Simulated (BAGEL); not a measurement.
# C3H5Cl (SMILES C/C=C/Cl): HF/3-21G (density fitting with cc-pvqz-jkfit)

What is the vertical singlet–triplet gap of C3H5Cl at HF/3-21G (density fitting with cc-pvqz-jkfit)? 

The calculation is run with BAGEL 1.2.2.

1 further run of the same task is left out (it didn't finish).

**What was measured.**

From NIST CCCBDB, for the gas: dipole moment 1.97 D.

How close the calculation comes is told below.

### 1 The system as given

C3H5Cl: 9 atoms, total charge 0, spin state singlet. As SMILES, `C/C=C/Cl`. Geometry: relaxed at PBE0-D4/def2-TZVP.

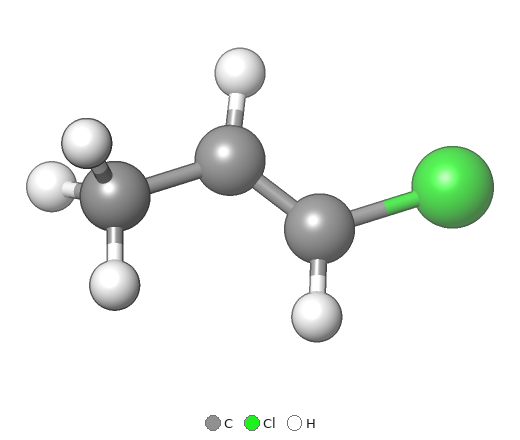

The structure, seen from a chosen angle (carbon grey, chlorine green, hydrogen white).

### 2 The energy at HF/3-21G (density fitting with cc-pvqz-jkfit)

hf.json

```json
{ "bagel": [

{
  "title": "molecule",
  "basis": "3-21g",
  "df_basis": "cc-pvqz-jkfit",
  "angstrom": true,
  "geometry": [
    { "atom": "C", "xyz": [       0.174030,       1.081720,      -0.481760 ] },
    { "atom": "C", "xyz": [       0.079560,      -0.394680,      -0.311190 ] },
    { "atom": "C", "xyz": [      -0.271700,      -0.974230,       0.824660 ] },
    { "atom": "Cl", "xyz": [      -0.380880,      -2.682470,       1.023190 ] },
    { "atom": "H", "xyz": [      -0.499480,       1.426620,      -1.272190 ] },
    { "atom": "H", "xyz": [      -0.080490,       1.611010,       0.438130 ] },
    { "atom": "H", "xyz": [       1.185800,       1.376040,      -0.776810 ] },
    { "atom": "H", "xyz": [       0.312930,      -1.019920,      -1.168380 ] },
    { "atom": "H", "xyz": [      -0.519780,      -0.424080,       1.724330 ] }
  ]
},

{ "title": "hf" },

{ "title": "print", "file": "orbitals.molden", "orbitals": true }

]}
```

Launch:

```bash
$ BAGEL_NUM_THREADS=1 BAGEL hf.json > hf.out
```

Standard output:

```text
* using 1 threads per process

  ===============================================================
  ===============================================================

  *** Geometry ***

  { "atom" : "C", "xyz" : [      0.328869,      2.044155,     -0.910394 ] },
  { "atom" : "C", "xyz" : [      0.150347,     -0.745837,     -0.588064 ] },
  { "atom" : "C", "xyz" : [     -0.513439,     -1.841028,      1.558382 ] },
  { "atom" : "Cl", "xyz" : [     -0.719759,     -5.069134,      1.933549 ] },
  { "atom" : "H", "xyz" : [     -0.943880,      2.695921,     -2.404091 ] },
  { "atom" : "H", "xyz" : [     -0.152104,      3.044368,      0.827946 ] },
  { "atom" : "H", "xyz" : [      2.240837,      2.600339,     -1.467958 ] },
  { "atom" : "H", "xyz" : [      0.591352,     -1.927369,     -2.207918 ] },
  { "atom" : "H", "xyz" : [     -0.982242,     -0.801395,      3.258511 ] },

  Number of auxiliary basis functions:      721

  Since a DF basis is specified, we compute 2- and 3-index integrals:
    o Being stored without compression. Storage requirement is 0.014 GB

  Number of basis functions:       50
  Number of electrons      :       40

    * METHOD: MOLECULE                             0.38

  *** RHF ***

  === Nuclear Repulsion ===
   142.3315447069

      * DIIS with orbital gradients will be used.

  === RHF iteration (3-21g) ===
      0       -573.07630898          0.01501239           0.04
      1       -573.12717799          0.00491567           0.04
      2       -573.13239233          0.00206899           0.04
      3       -573.13339999          0.00031688           0.04
      4       -573.13343536          0.00008578           0.04
      5       -573.13344041          0.00002503           0.04
      6       -573.13344075          0.00000806           0.04
      7       -573.13344079          0.00000267           0.04
      8       -573.13344080          0.00000063           0.04
      9       -573.13344080          0.00000026           0.04
     10       -573.13344080          0.00000009           0.04
     11       -573.13344080          0.00000002           0.04
     12       -573.13344080          0.00000001           0.04
    * SCF iteration converged.

    * Permanent dipole moment:
           (   -0.113693,    -0.953664,     0.289709) a.u.

    * METHOD: HF                                   0.62

    * METHOD: PRINT                                0.00

  ===============================================================
```

It took 1.1 s on 1 thread of Arm Neoverse V2, shared host.

### 3 The triplet

input.json

```json
{ "bagel" : [

{
  "title" : "molecule",
  "basis" : "3-21g",
  "df_basis" : "cc-pvqz-jkfit",
  "angstrom" : "true",
  "geometry" : [
    { "atom" : "C", "xyz" : [    0.174030,    1.081720,   -0.481760 ] },
    { "atom" : "C", "xyz" : [    0.079560,   -0.394680,   -0.311190 ] },
    { "atom" : "C", "xyz" : [   -0.271700,   -0.974230,    0.824660 ] },
    { "atom" : "Cl", "xyz" : [   -0.380880,   -2.682470,    1.023190 ] },
    { "atom" : "H", "xyz" : [   -0.499480,    1.426620,   -1.272190 ] },
    { "atom" : "H", "xyz" : [   -0.080490,    1.611010,    0.438130 ] },
    { "atom" : "H", "xyz" : [    1.185800,    1.376040,   -0.776810 ] },
    { "atom" : "H", "xyz" : [    0.312930,   -1.019920,   -1.168380 ] },
    { "atom" : "H", "xyz" : [   -0.519780,   -0.424080,    1.724330 ] }
  ]
},
{
  "title" : "uhf",
  "nopen" : 2
},
{
  "title" : "print",
  "file" : "orbitals.molden",
  "orbitals" : "true"
}

]}
```

Launch:

```bash
$ BAGEL_NUM_THREADS=1 BAGEL input.json > input.out
```

Standard output:

```text
* using 1 threads per process

  ===============================================================
  ===============================================================

  *** Geometry ***

  { "atom" : "C", "xyz" : [      0.328869,      2.044155,     -0.910394 ] },
  { "atom" : "C", "xyz" : [      0.150347,     -0.745837,     -0.588064 ] },
  { "atom" : "C", "xyz" : [     -0.513439,     -1.841028,      1.558382 ] },
  { "atom" : "Cl", "xyz" : [     -0.719759,     -5.069134,      1.933549 ] },
  { "atom" : "H", "xyz" : [     -0.943880,      2.695921,     -2.404091 ] },
  { "atom" : "H", "xyz" : [     -0.152104,      3.044368,      0.827946 ] },
  { "atom" : "H", "xyz" : [      2.240837,      2.600339,     -1.467958 ] },
  { "atom" : "H", "xyz" : [      0.591352,     -1.927369,     -2.207918 ] },
  { "atom" : "H", "xyz" : [     -0.982242,     -0.801395,      3.258511 ] },

  Number of auxiliary basis functions:      721

  Since a DF basis is specified, we compute 2- and 3-index integrals:
    o Being stored without compression. Storage requirement is 0.014 GB

  Number of basis functions:       50
  Number of electrons      :       40

    * METHOD: MOLECULE                             0.39

  *** Open-shell HF ***

  === Nuclear Repulsion ===
   142.3315447069

      * DIIS with orbital gradients will be used.

  === UHF iteration (3-21g) ===
      0       -572.92383783          0.02961443           0.09
      1       -572.99085132          0.00775454           0.09
      2       -573.00022489          0.00337072           0.10
      3       -573.00240535          0.00147503           0.10
      4       -573.00335911          0.00050608           0.10
      5       -573.00356339          0.00020148           0.10
      6       -573.00359432          0.00005382           0.10
      7       -573.00360137          0.00002091           0.10
      8       -573.00360353          0.00000641           0.09
      9       -573.00360393          0.00000236           0.09
     10       -573.00360405          0.00000121           0.09
     11       -573.00360411          0.00000060           0.08
     12       -573.00360412          0.00000015           0.09
     13       -573.00360412          0.00000006           0.09
     14       -573.00360413          0.00000003           0.09
     15       -573.00360413          0.00000001           0.09
     16       -573.00360413          0.00000000           0.09
    * SCF iteration converged.

    * S^2 (UHF) is 2.0248

    * Permanent dipole moment:
           (   -0.075408,    -0.826242,     0.172374) a.u.

    * METHOD: UHF                                  1.66

    * METHOD: PRINT                                0.00

  ===============================================================
```

Run time: 2.2 s. Hardware: 1 thread of Arm Neoverse V2, shared host.

### 4 Outcome

At HF/3-21G (density fitting with cc-pvqz-jkfit):

```
                                        quantity          value
                           singlet: total energy  -573.13344 Eh
                          singlet: dipole moment         2.55 D
                            singlet: HOMO energy       -9.76 eV
                            singlet: LUMO energy        4.53 eV
                          singlet: HOMO–LUMO gap       14.29 eV
                           triplet: total energy  -573.00360 Eh
                          triplet: dipole moment         2.15 D
                                   triplet: ⟨S²⟩          2.025
vertical energy of the triplet above the singlet       3.533 eV
```

In words: At this shape the triplet lies 3.53 eV (81 kcal/mol) above the singlet. At HF/3-21G: Experiment gives 1.97 D for the dipole moment (NIST CCCBDB), so the computed value is 0.58 D (29 %) too high.
